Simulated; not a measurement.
# CaO (Fm-3m): Ca_i (8-fold void), q = +1, part 2 of 2

Wanted: the geometry of Ca_i (8-fold void) at charge +1 in CaO (Fm-3m), and the states that it brings. We take a cell of 54 host atoms with 1 Ca put in.

Plane-wave PAW DFT, r2SCAN; relaxation and single points of a defect supercell at fixed charge in a uniform background.

So far: The structure; Relaxing the atoms, r2SCAN.

### Step 2. Relaxing the atoms, r2SCAN (continued)

Level of this step: plane-wave PAW DFT, r2SCAN; relaxation of all atoms of a defect supercell at fixed charge in a uniform background; PAW set soft_1.

Relaxation path:

```
step  energy less that of the first step (eV)  largest force component (eV/Å)
   1                                   0.0000                          6.9708
   2                                  -4.3860                          2.6426
   3                                  -6.1885                          0.8130
   4                                  -6.4792                          0.2950
   5                                  -6.4661                          0.3529
   6                                  -6.5057                          0.1196
   7                                  -6.5123                          0.0522
   8                                  -6.5019                          0.1853
   9                                  -6.5137                          0.0091
```

Relaxation steps 5, 8 were tried and not accepted.

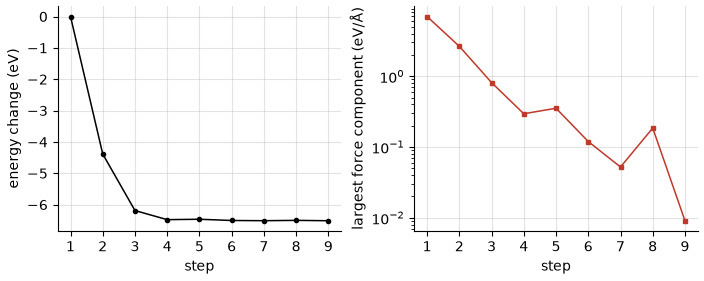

Energy and largest force along the relaxation.

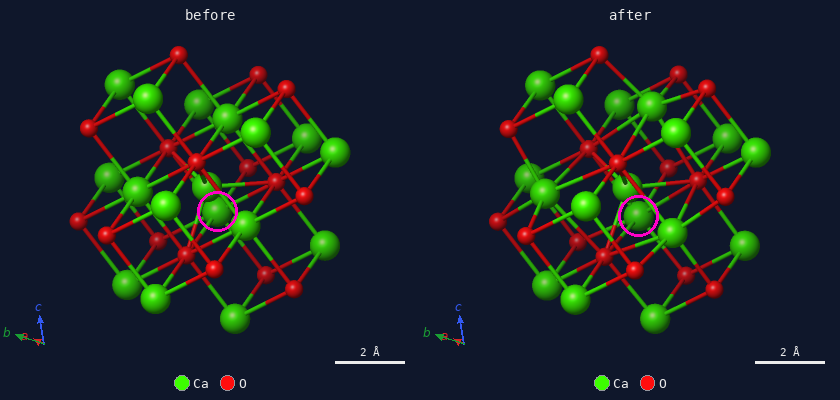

Before and after: the atoms that start within 5 Å of the centre. Ca35, which moves most, is ringed if it is among them.

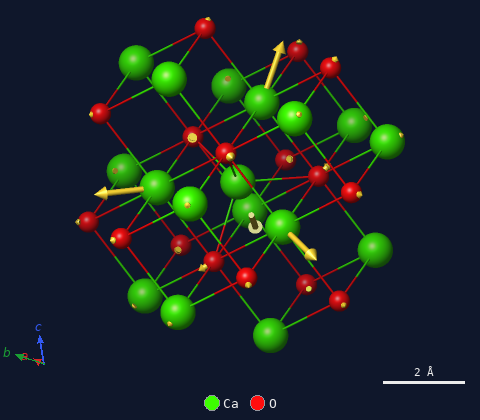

Displacements in the relaxation from the typed sites near the centre, exaggerated, the mean shift taken out; the longest in the cell stands for 0.40 Å.

The atoms that moved most (Å, from the sites as typed, ahead of the random displacement, the mean shift of all atoms taken out):

```
atom      dx      dy      dz  length
Ca35  -0.209   0.243   0.243   0.402
Ca17  -0.210  -0.242  -0.242   0.402
 Ca5   0.214  -0.235   0.233   0.394
Ca13   0.213   0.233  -0.234   0.393
 O16   0.010  -0.051   0.052   0.074
 O12   0.010   0.052  -0.050   0.072
 O18  -0.020   0.049   0.048   0.071
 O54  -0.016  -0.047  -0.047   0.069
```

The largest force component ends at 0.0091 eV/Å, within the tolerance of 0.02 eV/Å. The energy fell by 6.51 eV, counted from the randomly displaced start.

Neighbours of Ca55 at the end:

```
atom  distance (Å)
 O16         2.123
 O12         2.123
 O54         2.127
 O18         2.132
Ca17         2.467
Ca35         2.473
 Ca5         2.477
Ca13         2.478
```

### Step 3. Single point on the relaxed structure

The relaxed structure is kept and the sampling changed to a 2×2×2 shifted mesh. This run also reports how far each state near the gap is spread, and the spin density at the nuclei.

The sampling is now a 2×2×2 shifted mesh.

File qp1_M1.point/input.yaml:

```yaml
crystal:
  checkpoint: "../qp1_M1.relax.run"
  host: checkpoint
total_charge: 1
basis:
  ecutwfc: 500
  xc_grid: 2
hamiltonian:
  xc: r2scan
  pseudopotentials: { kind: paw, paw: { folder: soft_1 } }
kpoints:
  mp_grid: { grid: [2, 2, 2], shift: [0.5, 0.5, 0.5] }
magnetization:
  spin_polarized: true
  initial_magnetization: 1
  spin_locking: { lock_magnetization: hard }
scf:
  occupations: { method: fermi_dirac, width: 0.01 }
  max_iter: 80
output:
  forces: true
  eigenvalues: true
  charged_corrections:
    epsilon: 3.85
    static_epsilon: 16.67
    defect_position: [0.083333, 0.75, 0.75]
  eigenstates: { localisation: true }
  populations: true
  efg: {}
checkpoint:
  read: "../qp1_M1.relax.run"
  write: "../qp1_M1.point.run"
  compress: false
  write_wavefunctions: false
  write_every: 100000
```

Started as:

```console
> dft run input.yaml --threads 8 --pin off --max-ram 15073MiB --backend cpu --events-out ev --progress --plain --runs-dir out
```

Numbers of over 12 decimals in the logs are rounded to 6 here.

Output:

```text
[...]
crystal.checkpoint: the structure is that of <dir>, a `relax` run, at its step 9: its result, under r2scan at a charge of 1 e; 55 atoms read, 0 with a starting moment; crystal.structure_sha256 for this input is
[...]
Crystal: 55 atoms, lattice volume = 744.345 Å³
Basis set: ecut = 500 eV, 18883 PW (Γ), exchange–correlation on 150×150×150 points (8 copies of the dense FFT grid, shifted against one another)
Bands: 276, of which v1, the nominal top of the filled ones, is band 221 counted from 1 (220 counted from 0)
Symmetry: 1 space group operations
[...]
k-points: 4 of 8 (time reversal used)
[...]
Stability of the state it starts from, as read at its close in the collinear treatment: not read, because the mixer in use, unlike msr1, does not test its closes by its own steps (another_mixer); its run was given moments
Starting moments: Σ|m| = 1 μB on 55 of 55 sites; this step starts from the density that it was given
[...]
SCF iter  10: F=-66466.355556 eV  HF=-66466.355556 eV  |F-HF|=5.50e-9  |Δ(HF+E_count)|=   3.13e-9  Δρ=1.35e-6 (↑1.31e-6 ↓1.35e-6)  dr2=2.77e-8  dr2_τ=8.80e-10  dr2_m=2.50e-10  M=1.000 μB ∫|m|=1.084 μB  ethr=1.86e-11  ⟨swp⟩=3.0  Hψ=5274  notcnv=0
SCF 1 converged in 10 iterations: F = -66466.355556 eV  dr2 = 2.77e-8
[...]
this state was not tested for a lower state beside it, because the mixer in use, unlike msr1, does not test its closes by its own steps (another_mixer; see scf.mixing.algorithm and scf.lower_state_search)
SCF converged after 10 iterations
Magnetization: 1.0000 μB (221.0000 up, 220.0000 down)
Absolute magnetization: 1.0863 μB (∫|ρ↑−ρ↓|, with the PAW one-centre terms)
[...]
Per-site moments (μB) at R_I (Å): [(0.010640, 0.984288), (-0.000469771, 0.976447), (0.010438, 0.978206), [... 52 left out ...]
Free energy (F): -66466.355556 eV
[...]
Internal energy: -66466.355380 eV  (E = F + TS)
E sigma→0 (E₀):  -66466.355468 eV
Entropy (-TS):   -0.000176 eV (-0.003 meV/atom)
Fermi energy:    12.166440 (↑ 12.236629, ↓ 9.893453) eV
[...]
--- Forces (eV/Å), atoms counted from 1 ---
  atom   1  Ca     0.02824993     0.05561421     0.05323414
  atom   2  O      0.01431239    -0.01506312    -0.01474087
  [... 2 atoms left out ...]
  atom   5  Ca     0.02029566    -0.07704301     0.07463977
  [... 6 atoms left out ...]
  atom  12  O     -0.03720399    -0.12167733     0.09624550
  atom  13  Ca     0.01977306     0.07796521    -0.07780018
  [... 2 atoms left out ...]
  atom  16  O     -0.03654568     0.10208243    -0.12084603
  atom  17  Ca    -0.05915241    -0.07109808    -0.07239998
  atom  18  O      0.03340103    -0.14160552    -0.13403266
  [... 14 atoms left out ...]
  atom  33  Ca    -0.03024195    -0.05891756     0.05771873
  [... 1 atom left out ...]
  atom  35  Ca    -0.05129308     0.04427004     0.04186221
  [... 18 atoms left out ...]
  atom  54  O      0.03638685     0.11019829     0.10921736
  atom  55  Ca     0.06204129     0.04900789     0.04607192
  max |Σ_I F_I| component: 2.58e-2 eV/Å
--- PAW observables at the nuclei: V_zz in 10²¹ V/m², potentials from the cell's mean, atoms counted from 1 ---
  [... 8 lines on atoms farther from the defect left out ...]
  atom   5  Ca V_zz =    +5.467456   η = 0.0511   by run symmetry: allowed
            electrostatic potential = -2216.635693 V   contact ρ = 41614.401777 e/Å³   contact ρ_s (e/Å³): all electrons -0.047319, valence -0.005786
  [... 12 lines on atoms farther from the defect left out ...]
  atom  12  O  V_zz =    -2.002035   η = 0.0618   by run symmetry: allowed
[...]
atom  13  Ca V_zz =    +5.449939   η = 0.0495   by run symmetry: allowed
[...]
atom  16  O  V_zz =    -2.008605   η = 0.0601   by run symmetry: allowed
[...]
atom  17  Ca V_zz =    +5.597596   η = 0.0426   by run symmetry: allowed
[...]
atom  18  O  V_zz =    -1.909764   η = 0.0147   by run symmetry: allowed
[...]
atom  33  Ca V_zz =    +0.226786   η = 0.2457   by run symmetry: allowed
[...]
atom  35  Ca V_zz =    +5.577029   η = 0.0375   by run symmetry: allowed
[...]
atom  54  O  V_zz =    -1.944257   η = 0.0418   by run symmetry: allowed
[...]
atom  55  Ca V_zz =    +0.889891   η = 0.4798   by run symmetry: allowed
[...]
--- Charged-cell corrections in eV (Makov–Payne, q = +1.000 e, ε = 3.850 of the electrons, 16.670 with the ions) ---
[...]
E_corr1          = +0.595995  (monopole, q²α_M/2εL)
  F Makov-Payne    = n/a  (the rows are of the electrons' constant alone; dft place-levels tells what screens the charge)
[...]
--- Band table (eV; the first three rows and the last of 8) ---
[...]
[... further k-points left out ...]
--- Löwdin populations: 55 sites ---
  site symbol       q [e]    m [muB]
     0     Ca      8.3331     0.0009
     1      O      7.3620    -0.0013
  [... 2 atoms left out ...]
     4     Ca      8.3028     0.0013
  [... 6 atoms left out ...]
    11      O      7.3483    -0.0005
    12     Ca      8.3029     0.0013
  [... 2 atoms left out ...]
    15      O      7.3483    -0.0005
    16     Ca      8.3016     0.0013
    17      O      7.3483     0.0001
  [... 14 atoms left out ...]
    32     Ca      8.3328     0.0009
  [... 1 atom left out ...]
    34     Ca      8.3023     0.0013
  [... 18 atoms left out ...]
    53      O      7.3487    -0.0004
    54     Ca      8.2320     0.0018
  spilling = 0.020942 (of n_electrons = 441.000000)
```

Run time: 4.3 min. Hardware: 8 threads of Arm Neoverse N1, shared host; peak memory 8.9 GiB.

The column dr2 measures how far the density is from self-consistency, as an energy; F and HF (Harris–Foulkes) agree once it is small.

Under r2SCAN at a 2×2×2 shifted mesh the largest force component on this structure is 0.14 eV/Å, so it isn't at rest in these settings.

From eigenstates.tsv, first k-point; energies on the run's zero. The participation number counts the atoms that a state is spread over, of 55; bands count from 0.

```
spin  band  energy (eV)  occupation  participation  largest share on  share
down   214        7.357        1.00           21.1                O6   0.09
down   215        7.408        1.00           14.2               O38   0.19
down   216        7.417        1.00           13.6               O26   0.16
down   217        7.522        1.00           15.0               O46   0.16
down   218        7.641        1.00           18.1               O46   0.13
down   219        7.643        1.00           17.1               O46   0.13
down   220       12.274        0.00           36.3              Ca55   0.07
down   221       12.335        0.00           40.3              Ca55   0.06
down   222       12.530        0.00           41.4              Ca17   0.06
down   223       12.772        0.00           35.1              Ca35   0.08
down   224       12.793        0.00           36.3               Ca5   0.06
  up   215        7.406        1.00           14.1               O38   0.19
  up   216        7.416        1.00           13.5               O26   0.16
  up   217        7.520        1.00           14.9               O46   0.16
  up   218        7.641        1.00           18.1               O46   0.13
  up   219        7.644        1.00           17.0               O46   0.13
  up   220       12.185        0.99           33.4              Ca55   0.09
  up   221       12.288        0.01           39.5              Ca55   0.06
  up   222       12.489        0.00           41.3              Ca17   0.06
  up   223       12.711        0.00           34.6              Ca35   0.08
  up   224       12.750        0.00           35.9               Ca5   0.07
  up   225       13.019        0.00           36.8              Ca17   0.07
```

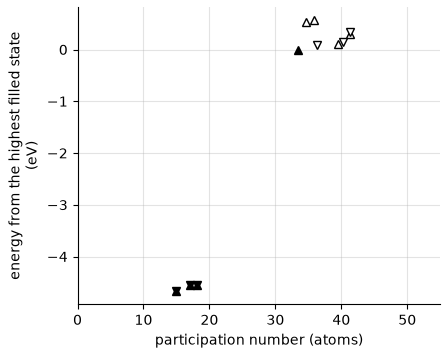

States next to the filling edge at the first k-point: energy against spread. Filled marks are occupied, open marks empty; triangles up and down are the spins.

Valence electrons by atom (Löwdin), nearest atoms first, with the excess over far atoms of the same element, which can also hold differences between inequivalent host sites (the log counts sites from 0):

```
atom  distance from the centre (Å)  electrons  excess
Ca55                          0.01      8.232  -0.099
 O18                          2.12      7.348  -0.013
 O54                          2.12      7.349  -0.013
 O16                          2.13      7.348  -0.013
 O12                          2.13      7.348  -0.013
 Ca5                          2.47      8.303  -0.028
Ca13                          2.47      8.303  -0.028
Ca35                          2.48      8.302  -0.028
```

The atoms' spheres hold 0.36 of the 1 μB, none over 0.04 μB.

Contact couplings A = (2/3) μ0 ge μB gN μN ρs / (2S h), for each element's most abundant magnetic isotope:

```
atom  isotope  distance from the centre (Å)  contact spin density (e/Å³)  A (MHz)
Ca35     43Ca                          2.48                      -0.0478      2.1
Ca13     43Ca                          2.47                      -0.0474      2.1
 Ca5     43Ca                          2.47                      -0.0473      2.1
Ca17     43Ca                          2.48                      -0.0467      2.1
 Ca9     43Ca                          5.22                      -0.0334      1.5
Ca53     43Ca                          5.22                      -0.0304      1.4
Ca51     43Ca                          5.22                      -0.0292      1.3
Ca47     43Ca                          5.22                      -0.0292      1.3
 Ca1     43Ca                          3.98                      -0.0291      1.3
Ca23     43Ca                          4.00                      -0.0281      1.3
```

From the caveats of place-levels on the r2SCAN run of this state at a 2×2×2 shifted mesh, each cut to its opening words:

- charge +1 (1 μB): how wide its charge is, is not read beside other atoms or cores, and a band state would take no correction
- charge +1 (1 μB): its alignment with the host at atomic sites is doubtful: the mean over the far sites moves by -0.0699 eV from their farther parts to their nearer, more than [...]
- charge +1 (1 μB): its moments are held at its close (magnetization.spin_locking), by a field of 0.019 eV a Bohr magneton, and its energy and levels are of the state that this [...]
- charge +1 (1 μB): flagged: stability check not made

### Step 4. Outcome

| Quantity | Value |
| --- | --- |
| charge | +1 |
| total moment | 1.00 μB, locked in the input |
| energy gained in the first finished relaxation of this state as set up | 6.51 eV, from the start as set up |
| largest displacement from the places given at the start | 0.40 Å |
| neighbours of Ca55 | O 2.12, O 2.12, O 2.13, O 2.13, Ca 2.47, Ca 2.47, Ca 2.48, Ca 2.48 Å |
| states at the filling edge | highest filled above lowest empty |

What this shows: At charge +1 the cell relaxes by 6.51 eV from its start (a figure that depends in part on that start) in its first finished relaxation; after the last one (r2SCAN) atoms stand up to 0.40 Å from the places given at the start. place-levels (r2SCAN) holds charge +1 at 1 μB, and puts (+2/+1) at 3.96 eV and (+1/0) at 4.15 eV above the valence top, with a gap of 4.20 eV. The energy fell by 6.514 eV from the randomly displaced start; against the sites as typed, Ca35 ends farthest off, by 0.40 Å, once the mean shift is taken out. Against a neutral run at the same places, place-levels reads the difference in charge as wide (2.87 Å where it is widest against the cell, wide from 1.44 Å); the carrier so read can be that of either run. Under r2SCAN at a 2×2×2 shifted mesh, the highest filled level lies above the lowest empty one, over k-points or spin channels, under a smearing of 0.01 eV. Under r2SCAN the spin or a carrier reads as spread out; as far as it is, those hyperfine couplings shrink as the cell grows and aren't those of a centre alone. What this leaves open: r2SCAN makes the gap too small and tends to spread out bound carriers; force components of up to 0.14 eV/Å remain in a run at the final settings.

[Logs are printed without paths, hosts, clocks, repeated set-up lines and the standing remarks that a program may print on its own settings, such as how far it seeks lower states.]

[Hosts, paths, dates, database ids (printed as entryN), source tags and the programs' standing remarks are cut or masked in the printed files.]

[A defect's name tells the site on which it was built; relaxed atoms can leave that site.]

[For some hosts the program warned that the k-mesh of the response run may be too coarse for force constants and the static dielectric constant; such warnings are not shown here.]
